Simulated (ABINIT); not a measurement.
# Excitons of MgS (Niningerite): kernels and approximations, part 3 of 3

Aim: the absorption spectrum of MgS (Niningerite) with electron-hole interaction, and what each part of the kernel does.

ABINIT 10.8.3.22 (patched build); LDA and many-body steps on it, plane waves. Known limits of the many-body steps: not at the basis limit; coarse k mesh; bindings not settled in the k mesh.

So far. Step 12 (Empty states on the mesh, 8×8×8 mesh, 22 bands): On this mesh the gap is 2.607 eV.

## Step 14: Window without empty bands

Level of this step: Bethe-Salpeter equation on LDA with a scissors shift, plane waves, norm-conserving pseudopotentials (ABINIT).

run.abi

```
acell 3*1.0 Angstrom
rprim 
  0.000000000000 2.601650000000 2.601650000000
  2.601650000000 0.000000000000 2.601650000000
  2.601650000000 2.601650000000 0.000000000000
ntypat 2
znucl 12 16
natom 2
typat 1 2
xred 
  0.000000000000 0.000000000000 0.000000000000
  0.500000000000 0.500000000000 0.500000000000
pp_dirpath "pseudos"
pseudos "Mg.upf, S.upf"
ecut 38
ngkpt 4 4 4
nshiftk 1
shiftk 0 0 0
kptopt 1
chksymbreak 0
istwfk *1
occopt 1
irdwfk 1
optdriver 99
bs_calctype 1
mbpt_sciss 1.733 eV
bs_loband 6
nband 8
bs_exchange_term 1
bs_coulomb_term 11
bs_coupling 0
bs_algorithm 1
bs_freq_mesh 0 8 0.05 eV
zcut 0.15 eV
ecuteps 4
ecutwfn 19
inclvkb 2
irdscr 1
indata_prefix "in"
outdata_prefix "out"
tmpdata_prefix "tmp"
```

On the command line:

```console
$ abinit run.abi > log
```

Numbers of over 12 decimals in the logs are rounded to 6 here.

Log:

```text
.Version 10.8.3.22 of ABINIT. v10.8.2 released Aug 2026.

 Symmetries : space group Fm -3 m (#225); Bravais cF (face-center cubic)
================================================================================
 Values of the parameters that define the memory need of the present run
     intxc =       0    ionmov =       0      iscf =       7    lmnmax =       6
     lnmax =       6     mgfft =      30  mpssoang =       3    mqgrid =    3001
     natom =       2  nloc_mem =       1    nspden =       1   nspinor =       1
    nsppol =       1      nsym =      48    n1xccc =    2501    ntypat =       2
    occopt =       1   xclevel =       1
-    mband =           8        mffmem =           1         mkmem =           8
       mpw =         960          nfft =       27000          nkpt =           8
================================================================================
  Rough estimation (10% accuracy) of disk space for files :
================================================================================

--------------------------------------------------------------------------------
------------- Echo of variables that govern the present computation ------------
--------------------------------------------------------------------------------
 -outvars: echo values of preprocessed input variables --------
            acell      1.8897261259E+00  1.8897261259E+00  1.8897261259E+00 Bohr

     bs_algorithm           1
     bs_freq_mesh      0.00000000E+00  2.93994577E-01  1.83746611E-03 Hartree
        bs_loband           6
      chksymbreak           0
             ecut      1.90000000E+01 Hartree
          ecuteps      4.00000000E+00 Hartree
          ecutwfn      1.90000000E+01 Hartree
-          fftalg         112
           irdscr           1
[...]
--- Pseudopotential description ------------------------------------------------
- Mg Generated using ONCVPSP code by D. R. Hamann
- 12.00000  10.00000  180309                  znucl, zion, pspdat
12 -1012 1 -1 1510                            pspcod,pspxc,lmax,lloc,mmax
     nproj     2     2     0
  pspatm : epsatm=    9.23542517
         --- l  ekb(1:nproj) -->
[...]
pspatm: atomic psp has been read  and splines computed

- S Generated using ONCVPSP code by D. R. Hamann
- 16.00000   6.00000  180309                  znucl, zion, pspdat
12 -1012 2 -1 1132                            pspcod,pspxc,lmax,lloc,mmax
     nproj     2     2     2
  pspatm : epsatm=    8.64647033
         --- l  ekb(1:nproj) -->
[...]
1    3.264508    0.889325
             2   -2.858321   -0.603195
 pspatm: atomic psp has been read  and splines computed

   2.86110328E+02                                ecore*ucvol(ha*bohr**3)
--------------------------------------------------------------------------------

 ==== K-mesh for the wavefunctions ====
 Number of points in the irreducible wedge :     8
 Reduced coordinates and weights :

     1)     0.00000000E+00  0.00000000E+00  0.00000000E+00       0.01563
     2)     2.50000000E-01  0.00000000E+00  0.00000000E+00       0.12500
     3)     5.00000000E-01  0.00000000E+00  0.00000000E+00       0.06250
[...]
Together with 48 symmetry operations and time-reversal symmetry
 yields    64 points in the full Brillouin Zone.

 ==== Q-mesh for the screening function ====
 Number of points in the irreducible wedge :     8
 Reduced coordinates and weights :

[...]
7)     5.00000000E-01  5.00000000E-01  0.00000000E+00       0.04688
     8)    -2.50000000E-01  5.00000000E-01  2.50000000E-01       0.09375

 Together with 48 symmetry operations and time-reversal symmetry
 yields    64 points in the full Brillouin Zone.

--- !ERROR
message: |
    BSp%nbnds cannot be smaller than homo
    while BSp%nbnds = 8 and Dtset%nelect =    16.00

--- from the log ---
BSp%nbnds cannot be smaller than homo
    while BSp%nbnds = 8 and Dtset%nelect =    16.00
```

The run stopped with an error.

The program's words: BSp%nbnds cannot be smaller than homo while BSp%nbnds = 8 and Dtset%nelect =    16.00

The fault put into this input: window without empty bands.

## Step 15: The runs together

```tsv
run	mesh	transitions	broadening (eV)	direct gap (eV)	lowest state (eV)	binding (eV)	mesh cell's term (eV)	tallest peak (eV)	height
excitons	4×4×4	576	0.15	5.209	4.739	0.471	0.479	6.10	33.9
triplet (no exchange term)	4×4×4	384	0.15	5.209	4.709	0.500	0.479	-	-
beyond Tamm-Dancoff	4×4×4	384	0.15	5.209	4.740	0.469	0.479	6.10	32.5
RPA with local fields (no direct term)	4×4×4	576	0.15	5.209	-	-	-	7.20	23.2
model screening	4×4×4	576	0.15	5.209	-	-	0.479	6.20	30.8
denser, shifted k mesh (6×6×6)	6×6×6	1944	0.15	5.370	-	-	0.319	6.30	20.1
denser, shifted k mesh (8×8×8)	8×8×8	4608	0.15	5.301	-	-	0.239	6.40	17.0
```

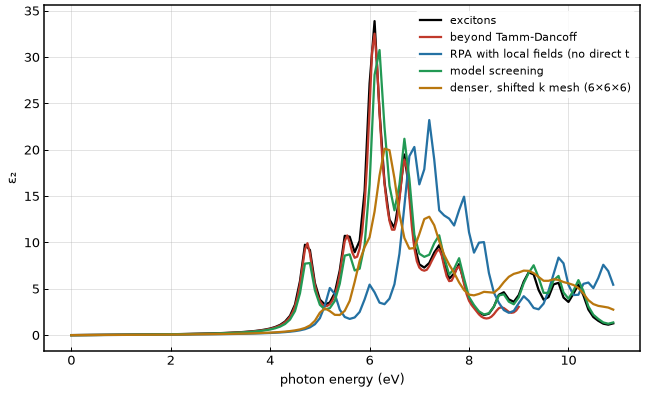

The spectra of the runs.

## Step 16: Outcome

- excitons: lowest state 4.739 eV (not settled in the k mesh)
- triplet (no exchange term): lowest state 4.709 eV (not settled in the k mesh)
- beyond Tamm-Dancoff: lowest state 4.740 eV (not settled in the k mesh)
- RPA with local fields (no direct term): tallest peak 7.2 eV
- model screening: tallest peak 6.2 eV
- denser, shifted k mesh (6×6×6): tallest peak 6.3 eV
- denser, shifted k mesh (8×8×8): tallest peak 6.4 eV

**Reading.** On the 4×4×4 mesh the lowest exciton lies at 4.739 eV, 0.471 eV below the direct gap; one cell of the mesh carries a screened Coulomb term of 0.48 eV, so this binding is not shown settled. Triplet (no exchange term), against «excitons (4×4×4)»: the lowest state moves by −0.030 eV (keys changed: nband, bs_exchange_term and bs_freq_mesh). Triplets are dark. Beyond Tamm-Dancoff, against «excitons (4×4×4)»: the lowest state stays within 0.01 eV (keys changed: nband, bs_coupling and bs_freq_mesh). RPA with local fields (no direct term), against «excitons (4×4×4)»: the tallest peak goes from 6.10 eV to 7.20 eV (keys changed: bs_coulomb_term, bs_algorithm, bs_haydock_niter and bs_haydock_tol). Model screening, against «excitons (4×4×4)»: the tallest peak goes from 6.10 eV to 6.20 eV (keys changed: bs_coulomb_term, bs_algorithm, irdscr, mdf_epsinf, irdden, bs_haydock_niter and bs_haydock_tol). Denser, shifted k mesh (6×6×6), against «model screening (4×4×4)»: the tallest peak goes from 6.20 eV to 6.30 eV (keys changed: ngkpt, shiftk, kptopt and ecuteps). Denser, shifted k mesh (8×8×8), against «denser, shifted k mesh (6×6×6)»: the tallest peak goes from 6.30 eV to 6.40 eV (keys changed: ngkpt). For «beyond Tamm-Dancoff» the program prints the energy to 0.01 eV alone, so further digits and smaller shifts mean nothing. A rigid shift treats all transitions alike. In the G0W0 table the openings from the upper filled bands to the empty bands at the same k run from +1.60 to +1.82 eV (median +1.75), where the shift is +1.73 eV, so peaks stand off by such differences. Lines within a few meV of each other can be one level split by numerical noise, or distinct levels. Screening is static and electronic alone, and only transitions inside the band window count. The 4×4×4 mesh is coarse for this cell, which bears on the long-range parts of exchange and screening.

[Paths, hosts, dates, memory and timing lines, banners, echoed tables and standing remarks are left out of the program output.]

[Logs are printed without paths, hosts, clocks, repeated set-up lines and the standing remarks that a program may print on its own settings, such as how far it seeks lower states.]

[Runs of the session that timed out or met a known fault of the program may be left out.]

[Hosts, paths, dates, database ids (printed as entryN), source tags and the programs' standing remarks are cut or masked in the printed files.]

[G0W0 gaps are taken among the corrected bands and points alone; a level outside them can change the order at an edge.]

[Where the unnamed code stands beside ABINIT at settings called matched, ABINIT's density can come from a denser mesh and the files from another edition; pairs whose starting gaps differed by over 0.03 eV were left out, so agreement reads better than it is.]
